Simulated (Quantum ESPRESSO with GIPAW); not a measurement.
# ¹³C NMR spectrum of ZnC₄H₄O₄, calculated

ZnC₄H₄O₄ (space group C2, No. 5). Shieldings were computed by the GIPAW method with PBE in Quantum ESPRESSO, after the atoms had been relaxed in the given cell. No reference is used here: the axis counts from the most shielded site, C(2). The spectrum is drawn from the tensors for spinning at 8 kHz in 11.7 T, with lines 0.80 ppm wide; couplings between nuclei are left out.

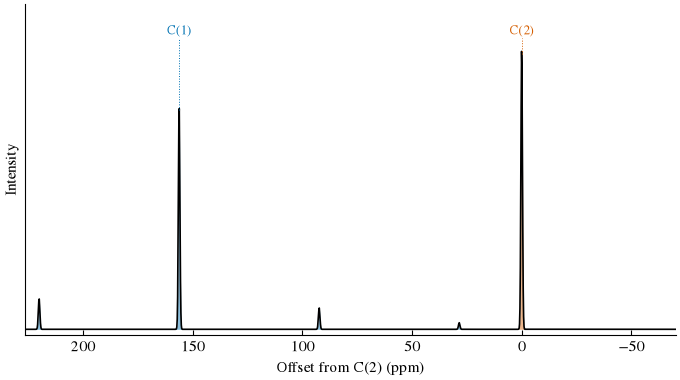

```
site                         neighbours  atoms in the computed cell  offset (ppm)
C(1)  two O and one C at 1.27 to 1.51 Å                           2         156.2
C(2)  two C and two H at 1.10 to 1.52 Å                           2           0.0
```

A line together with its sidebands counts the atoms of its site, here 1 : 1 from left to right. The scale runs to the left, so the line farthest to the right belongs to the most shielded site, C(2). The lines at multiples of 63.9 ppm to either side of a main line are spinning sidebands; faster spinning would move them out and weaken them.

Measured cost of this study's runs, whether or not they are used above (PBE, ZnH4C4O4, 13 atoms, k-mesh 3×3×3, cutoff 55 Ry), all on 4 MPI ranks of Arm Neoverse V1, shared host:

| program | run | wall time |
| --- | --- | --- |
| Quantum ESPRESSO | SCF | 47 s |
| Quantum ESPRESSO's gipaw.x | NMR shieldings | 6.3 min |

Each time is that of one step. Some steps read the files of earlier runs, which need not all be listed here.

[This study's Quantum ESPRESSO runs used a patched development version (8.0dev).]
